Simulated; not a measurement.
## Pt: single-point calculation

The run: single-point calculation of Pt (Fm-3m, 1 atom in the cell). Method and program: DFT PBE, scalar-relativistic, plane waves, PAW, PAW set soft_1, no spin polarisation.

The structure derives from an entry of the Crystallography Open Database. Figures and captions count atoms from 1; the log counts them from 0 in places.

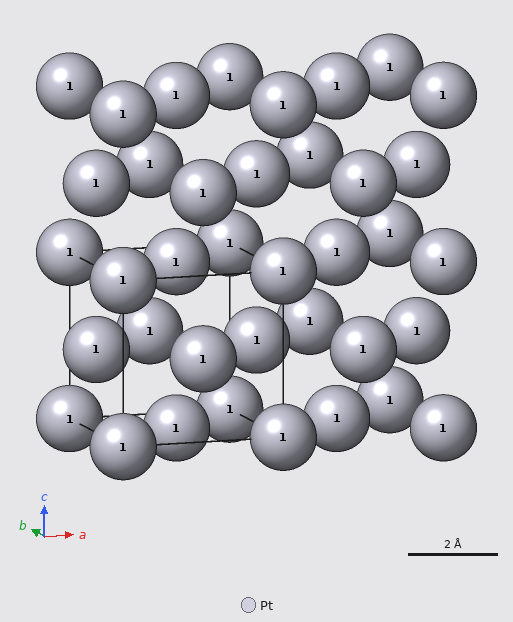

Figure 1. The structure (spheres-only view of the cell 4 times as large as that of the calculation, set on its symmetry axes, repeated 2 × 1 × 2, seen slightly off an axis; atoms are numbered from 1 in the order of the input).

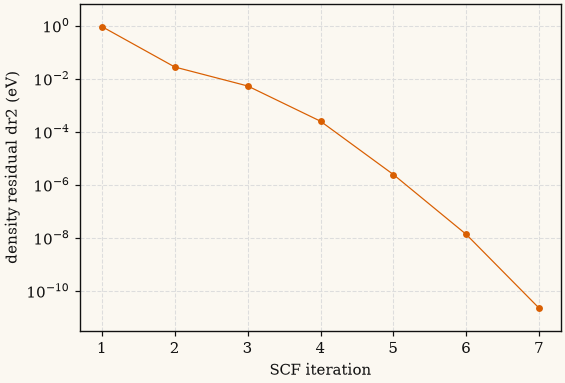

Figure 2. Convergence of the self-consistent field: density residual dr2 against the SCF iteration. The residual falls at every step.

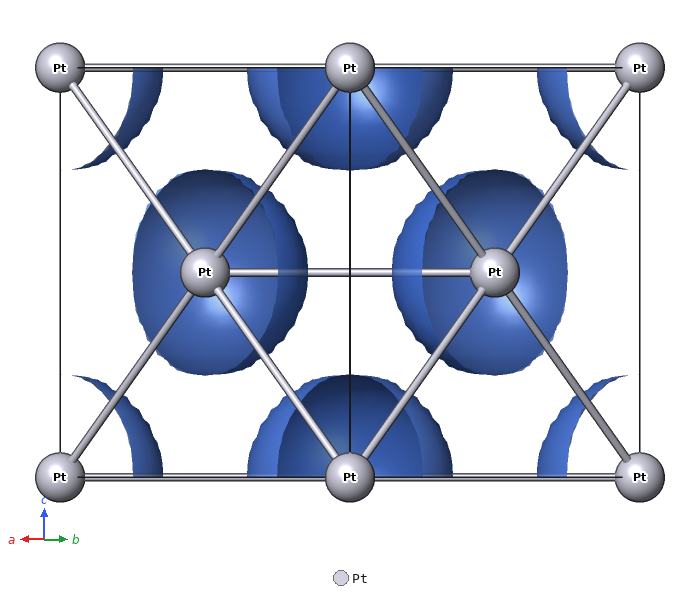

Figure 3. Isosurface of the valence charge density (pseudo) at 1 e/Å³ (blue), seen along [110]. Sticks mark near contacts. The outline is the cell set on symmetry axes. At this value the density breaks into separate islands; it holds about 75 % of the electrons treated as valence (semicore included). It is pinched off along the Pt–Pt (2.69 Å) contacts. On the grid the lowest density along these lines, outside the cores, is 0.43 e/Å³ (Pt–Pt, 2.69 Å). The fields are those of the smooth PAW valence density.

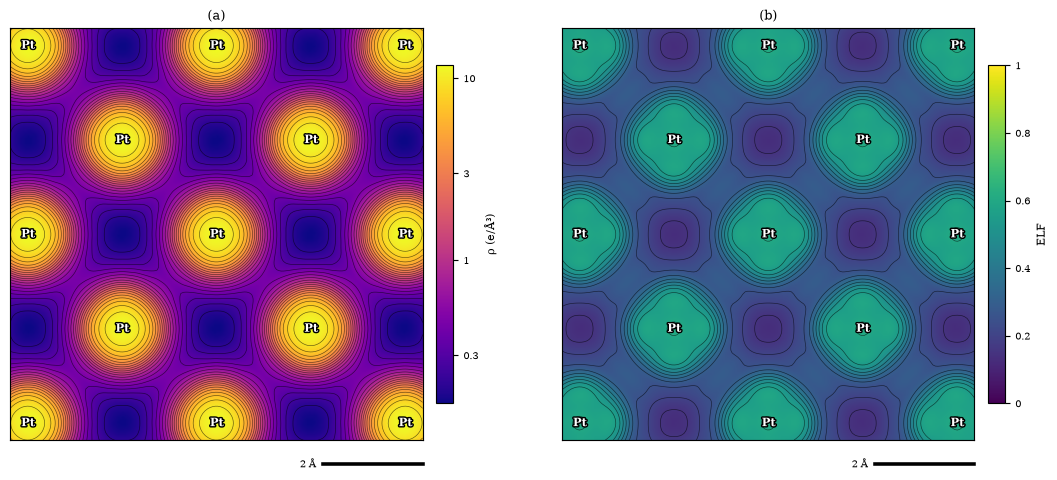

Figure 4. (a) valence charge density (pseudo); (b) electron localisation function on the (100) plane of the conventional cell. The section cuts through Pt sites. Pt–Pt (2.69 Å): the density is about 0.43 e/Å³ at the midpoint; the ELF is about 0.30 at the midpoint (no shared electron pair). Away from the nuclei the density in this plane falls to 0.16 e/Å³ at its lowest. The strong features right at Pt lie inside the PAW spheres (semicore, d or f shells) and say nothing about bonding.

These pictures come from the run below.

Input:
```yaml
crystal:
  lattice:
    - [0.0, 1.902167425, 1.902167425]
    - [1.902167425, 0.0, 1.902167425]
    - [1.902167425, 1.902167425, 0.0]
  atoms:
    - { symbol: Pt, position: [0.0, 0.0, 0.0] }
basis:
  ecutwfc: 420
kpoints:
  mp_grid: { grid: [22, 22, 22] }
hamiltonian:
  xc: pbe
  pseudopotentials: { kind: paw, paw: { folder: soft_1 } }
scf:
  occupations: { method: gaussian, width: 0.15 }
output:
  forces: true
  stress: true
  eigenvalues: true
  write_density: true
  write_potential: true
  elf: true
  volumetric_format: npy
```

Launch command:
```bash
dft run input.yaml --threads 1 --pin off --max-ram 2048MiB --backend cpu --events-out ev --progress --plain --runs-dir out
```

Log:
```
Engine: dft, aarch64-unknown-linux-gnu
Pseudopotentials: kind: paw
Pseudopotential: Pt, paw, valence charge 18, recommended cutoff 420 eV (normal), [file]
Functional definition: PBE
  parameter kappa = 0.804
  parameter beta = 0.06672455060314922
  exchange = pbe_x(kappa = kappa, mu = beta*pi^2/3)
  correlation = pbe_c(beta = beta)
Crystal: 1 atoms, lattice volume = 13.765 Å³
Basis set: ecut = 420 eV, 283 PW (Γ), exchange–correlation on 36×36×36 points (8 copies of the dense FFT grid, shifted against one another)
Bands: 13, of which v1, the nominal top of the filled ones, is band 9 counted from 1 (8 counted from 0)
Symmetry: 48 space group operations
Space group: Fm-3m (ITA 225), of the structure as read, at distance tolerance 2.4e-5 Å
k-points: 328 of 10648
Non-local potential: Pt, projectors of the file, l = 0: 3, l = 1: 2, l = 2: 2, l = 3: 1
PAW form: soft (Blöchl's): semilocal exchange-correlation on the pseudo side does not see the compensation charge
PAW one-centre angular grid: Pt, 590 points (default); XC on 64 Gauss nodes
Initial density: superposition of atomic densities (chi_scale 0.1, normalization cell)
Initial wavefunctions: pseudopotential atomic-orbital guess
Functional: x = pbe(κ = 0.804, μ = 0.2195149727645171), c = pbe(β = 0.06672455060314922)
SCF iter   1: F=—  HF=-12524.786294 eV  |F-HF|=—  |Δ(HF+E_count)|=         —  Δρ=8.72e-2  dr2=9.12e-1  ethr=3.10e-3  ⟨swp⟩=5.0  Hψ=21781  notcnv=0
preconditioner: auto → none  [metal: Δε(μ)=0.007 eV  Ē_g=15.049 eV  σ=0.150 eV  W_gap=0.02  n_scr=0 (ndim 8)  ℏωp=31.6 eV  f_vac=0.000  D(μ)=1.45/eV (n_scr^D=14)]
SCF iter   2: F=—  HF=-12524.497231 eV  |F-HF|=—  |Δ(HF+E_count)|=   2.89e-1  Δρ=2.52e-2  dr2=2.73e-2  ethr=3.10e-3  ⟨swp⟩=2.4  Hψ=9956  notcnv=0
SCF iter   3: F=—  HF=-12524.490197 eV  |F-HF|=—  |Δ(HF+E_count)|=   7.03e-3  Δρ=1.14e-2  dr2=5.27e-3  ethr=1.52e-4  ⟨swp⟩=2.3  Hψ=7408  notcnv=0
SCF iter   4: F=—  HF=-12524.489426 eV  |F-HF|=—  |Δ(HF+E_count)|=   7.71e-4  Δρ=2.51e-3  dr2=2.47e-4  ethr=2.93e-5  ⟨swp⟩=1.0  Hψ=4264  notcnv=0
SCF iter   5: F=—  HF=-12524.489408 eV  |F-HF|=—  |Δ(HF+E_count)|=   1.73e-5  Δρ=2.46e-4  dr2=2.42e-6  ethr=1.37e-6  ⟨swp⟩=2.0  Hψ=5520  notcnv=0
SCF iter   6: F=—  HF=-12524.489409 eV  |F-HF|=—  |Δ(HF+E_count)|=   7.23e-7  Δρ=1.82e-5  dr2=1.34e-8  ethr=5.56e-10  ⟨swp⟩=8.5  Hψ=27860  notcnv=0
SCF iter   7: F=-12524.489409 eV  HF=-12524.489409 eV  |F-HF|=3.64e-12  |Δ(HF+E_count)|=  1.78e-10  Δρ=7.50e-7  dr2=2.22e-11  ethr=7.43e-11  ⟨swp⟩=5.0  Hψ=20340  notcnv=0
SCF 1 converged in 7 iterations: F = -12524.489409 eV  dr2 = 2.22e-11
  greatest PAW one-centre occupation: 1.000 electrons in one spin orbital (limit 2), on the Pt atom at site 0 (counted from 0), in its partial waves of l = 0
SCF converged after 7 iterations
Free energy (F): -12524.489409 eV
Harris-Foulkes:  -12524.489409 eV  (|F-HF|=3.64e-12)
Internal energy: -12524.472021 eV  (E = F + TS)
E sigma→0 (E₀):  -12524.480715 eV
Entropy (-TS):   -0.017388 eV (-17.388 meV/atom)
Fermi energy:    26.374913 eV
--- Per-component energies (eV) ---
  E_band       = -83.458609
  E_kinetic    = 601.202104
  E_local      = -1303.517799  (includes V_loc(G=0)·N_el)
  E_nonlocal   = 204.377908
  E_hartree    = 503.308175
  E_xc         = -234.047454
  E_vxc        = -273.736671  (∫ρ·V_xc dr)
  E_paw        = -9484.449714  (= ΣΔE_a)
  E_vpaw       = -318.401547  (= ΣTr[D̂ρ^β])
  E_aug_tail   = 0.001117  (compensation charges beyond the density's cutoff)
  E_ewald      = -2811.346358
  E_smearing   = -0.017388  (= −TS)
  E_closure    = 0.000000  (closes the sum)
  Σ components = -12524.489409   (vs F -12524.489409, Δ=0.00e0)
--- Forces (eV/Å), atoms counted from 1 ---
  atom   1  Pt     0.00000000     0.00000000     0.00000000
  max |Σ_I F_I| component: 1.64e-31 eV/Å
--- Stress (GPa, compression-positive) ---
       44.904869      -0.000000       0.000000
        0.000000      44.904869       0.000000
       -0.000000       0.000000      44.904869
  P = ⅓ Tr σ = 44.9049 GPa (449.049 kbar)
--- Band table (eV; the first three rows and the last of 328) ---
  k-point 0: bands = ["-72.5597", "-26.4169", "-26.4169", "-26.4169", "15.0776", "21.9689", "21.9689", "21.9689", "24.4792", "24.4792", "40.7121", "46.1604", "46.1604"]
  k-point 1: bands = ["-72.5586", "-26.4308", "-26.4189", "-26.4189", "15.1698", "21.9239", "22.0076", "22.0076", "24.4555", "24.4555", "40.8633", "45.6861", "46.3070"]
  k-point 2: bands = ["-72.5555", "-26.4714", "-26.4245", "-26.4245", "15.4403", "21.8024", "22.1142", "22.1142", "24.3972", "24.3972", "41.2926", "44.6228", "46.7385"]
  k-point 327: bands = ["-72.4903", "-26.8853", "-26.8312", "-26.6716", "19.7405", "20.6944", "21.5346", "24.0699", "26.9807", "34.1922", "34.5587", "35.7073", "39.2442"]
```

Key numbers:

- outcome: converged
- space group (tolerance 0.01 Å): Fm-3m (225)
- electrons treated: 18
- free energy: −12524.4894 eV
- Fermi energy: 26.375 eV
- gap on the k-point mesh: none (metallic)
- pressure: 44.90 GPa
- largest force (length of the vector): under 0.001 eV/Å
- hardware: 1 thread of Arm Neoverse N1, 98 GiB of memory available, shared host
- wall time: 8.5 s
- peak memory: 0.32 GiB

Notes:

Spin–orbit coupling is left out, which matters for Pt. The cell is under a pressure of 45 GPa at this level, so it is not at its equilibrium volume.
